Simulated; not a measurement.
# Atoms in EuMn₂P₂

EuMn₂P₂ (space group P3̄m1, No. 164), with a = 3.762 Å and c = 6.743 Å. Cell and atoms were relaxed with PBE with D3(BJ) dispersion.

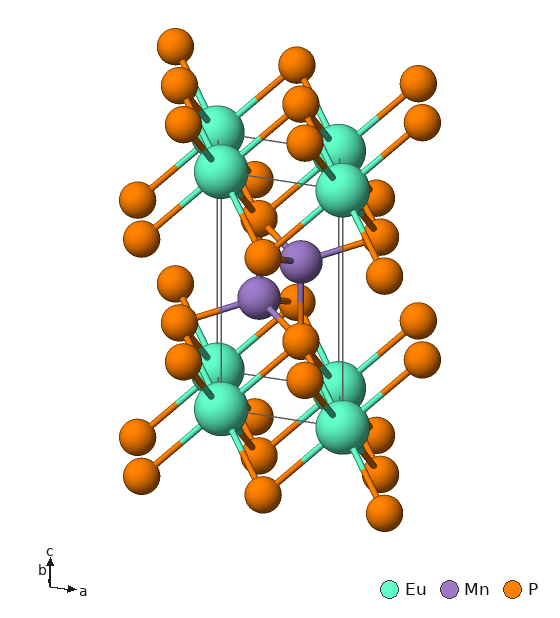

Thin lines mark the conventional cell. Atoms beyond the cell are drawn where they complete the neighbours of those inside.

**How many P atoms surround each Eu, and how are they arranged?** Six P, at the corners of a distorted octahedron, 2.89 Å away.

**By how many P atoms is Mn surrounded, and in which shape?** Four P, at the corners of a tetrahedron, 2.26–2.28 Å away.

Measured cost: 31 s on 8 threads of Arm Neoverse V1, shared host (cell relaxation, PBE+D3(BJ), spin-polarised, EuMn2P2, 5 atoms, k-mesh 9×9×4, cutoff 420 eV).
